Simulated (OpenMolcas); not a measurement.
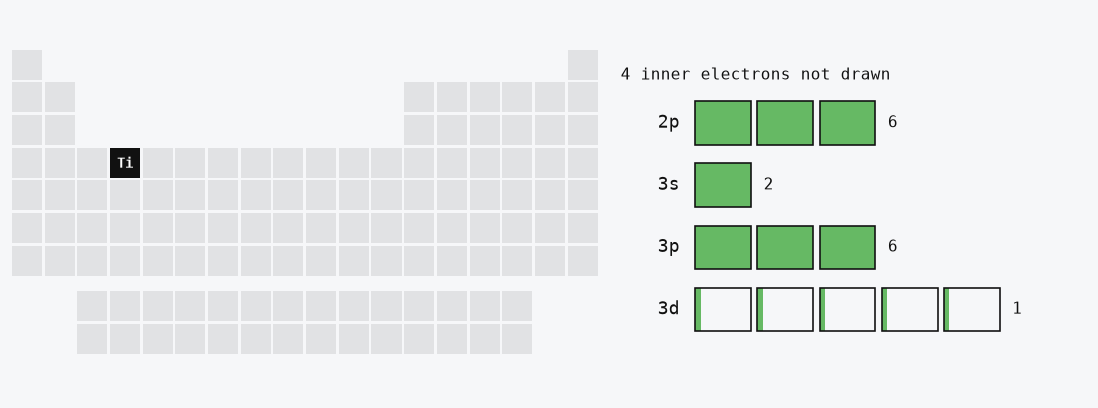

Left, the place of titanium in the periodic table; right, the outer shells of the leading configuration of the lowest level: a box for each of the 2l + 1 orbitals, shaded by the share of the shell that is filled, with the electron count at the right.

Multiconfigurational calculation, with input and output: Ti³⁺

System: Ti³⁺, among 6 point charges of −1.5 e at 2.16 Å, trigonal prism (D3h), whose field is part of the energies.
Method: state-averaged SS-CASPT2, IPEA shift 0.25, imaginary shift 0.1 hartree, closed shells 3s 3p correlated, active space 1 electron in the shell 3d, basis ANO-RCC-VDZP, DKH2 scalar Hamiltonian, spin-orbit coupling by RASSI with atomic mean-field integrals (OpenMolcas).

### Input file
```
&GATEWAY
Coord
1

Ti 0.0 0.0 0.0
Basis=ANO-RCC-VDZP
Group=NoSym
NoMove
AngMom=0.0 0.0 0.0
AMFI
XField
6 Angstrom 0
1.632643 0.000000 1.414240 -1.500000
-0.816322 1.413911 1.414240 -1.500000
-0.816322 -1.413911 1.414240 -1.500000
1.632643 0.000000 -1.414240 -1.500000
-0.816322 1.413911 -1.414240 -1.500000
-0.816322 -1.413911 -1.414240 -1.500000
&SEWARD
&RASSCF
FileOrb=start.orb
Symmetry=1
Spin=2
nActEl=1 0 0
Inactive=9
Ras2=5
CIRoot=5 5 1
SDav=5
CIMx=300
Iter=120 100
PrWF=0.3
OrbListing=Nothing
MaxOrb=0
>>> COPY $Project.JobIph JOB001
&RASSI
NrOfJobIphs=1 5
1 2 3 4 5
IphNames
JOB001
EJob
SpinOrbit
DIPRint=1.0
SOCoupling=1000.0
Subsets=2
Property=9
'ANGMOM' 1 'ANGMOM' 2 'ANGMOM' 3 'MLTPL  1' 1 'MLTPL  1' 2 'MLTPL  1' 3
'AMFI' 1 'AMFI' 2 'AMFI' 3
SOProperty=3
'ANGMOM' 1 'ANGMOM' 2 'ANGMOM' 3
>>> COPY JOB001 $Project.JobIph
&CASPT2
Multistate=5 1 2 3 4 5
NoMult
Frozen=5
IPEA=0.25
Imaginary=0.1
MaxIter=60
WThr=0.0 0.3 0.05
PrWF=0.5
NoMix
```

The file start.orb holds starting orbitals from an earlier step. A driver script formed the levels outside the program, from RASSI's spin-orbit matrix and the CASPT2 energies (for multi-state variants, the effective Hamiltonian), averaged over the components of each term or state. The log and the time are those of the CASPT2 step.

Run as:
```bash
OMP_NUM_THREADS=1 MOLCAS_MEM=1689 MOLCAS_PROJECT=a pymolcas a.inp > a.log  # once for each step of the input, in one work folder
```

### Log (extracts)
```
--- CASPT2 ---
Orbital specifications:
      -----------------------

      Symmetry species                           1
                                                 a
      Frozen orbitals                            5
      Inactive orbitals                          4
      Active orbitals                            5
      Secondary orbitals                        20
      Deleted orbitals                           0
      Number of basis functions                 34
Type of calculation                        SS-CASPT2
      Fock operator                              state-specific
      IPEA shift                                 0.25
      Real shift                                 0.00
      Imaginary shift                            0.10
      The input orbitals will be transformed to quasi-canonical
Reference energy:        -857.7086750692
      E2 (Non-variational):      -0.2092111060
      Shift correction:          -0.0000869255
      E2 (Variational):          -0.2092980316
      Total energy:            -857.9179731008
      Residual norm:              0.0000009806
      Reference weight:           0.96054
      Contributions to the CASPT2 correlation energy
      Active & Virtual Only:          0.0000000001
      One Inactive Excited:          -0.0404007233
      Two Inactive Excited:          -0.1688103828
Reference energy:        -857.7086750690
      E2 (Non-variational):      -0.2086916069
      Shift correction:          -0.0000861602
      E2 (Variational):          -0.2087777671
      Total energy:            -857.9174528362
      Residual norm:              0.0000009659
      Reference weight:           0.96075
      Contributions to the CASPT2 correlation energy
      Active & Virtual Only:          0.0000000001
      One Inactive Excited:          -0.0398984496
      Two Inactive Excited:          -0.1687931574
::    CASPT2 Root  1     Total energy:   -857.91797310
::    CASPT2 Root  2     Total energy:   -857.91745284
::    CASPT2 Root  3     Total energy:   -857.90480678
::    CASPT2 Root  4     Total energy:   -857.89458093
::    CASPT2 Root  5     Total energy:   -857.89458104
```

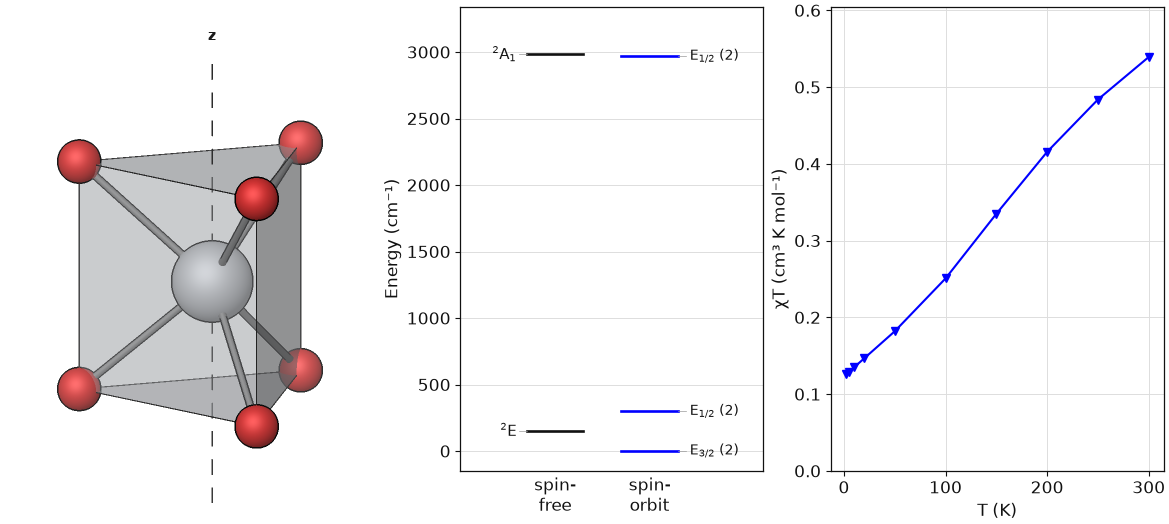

Ti³⁺ (3d) among 6 point charges of −1.5 e at 2.16 Å, arranged as: trigonal prism (D3h), with its levels and susceptibility. Labels give the representation in O, Td, D4 or D3 as the site allows (double group for half-integer spin) where it could be assigned and, in brackets, the degeneracy; spin-free states, where drawn, share the zero of the spin-orbit levels. Powder susceptibility by Van Vleck's formula. The ground level is E₃/₂, a Kramers doublet, 100 % from states of spin multiplicity 2. Its principal g values are 0.00, 0.00 and 1.99, easy-axis. The next level lies at 298 cm⁻¹ (E₁/₂). The lowest spin-free state is ²E, from the free-ion D term; of the same spin there follows at 2,830 cm⁻¹ (²A₁) above it. χT is 0.126 cm³ K mol⁻¹ at 2 K and 0.539 at 300 K, an effective moment of 2.08 μB.

### Key numbers

| quantity | value |
| --- | --- |
| outcome | converged |
| energy of the lowest spin-free term | −857.91771 hartree |
| energy of the lowest spin-orbit level | −857.91840 hartree |
| CASPT2 correlation energy | −0.2090 hartree |
| largest spread among components of a term | 114.2 cm⁻¹ |
| lowest reference weight | 0.961 |
| hardware | 1 thread of Arm Neoverse V1, 112 GiB of memory available, shared host |
| wall time | 0.57 s |

### Remarks

The components of ²E, which symmetry makes degenerate, are split by 114 cm⁻¹ in CASPT2. This is an artefact; the levels of such states rest on averages and are uncertain by about as much. Limits: point charges lack covalency, field too small at true ligand charges.
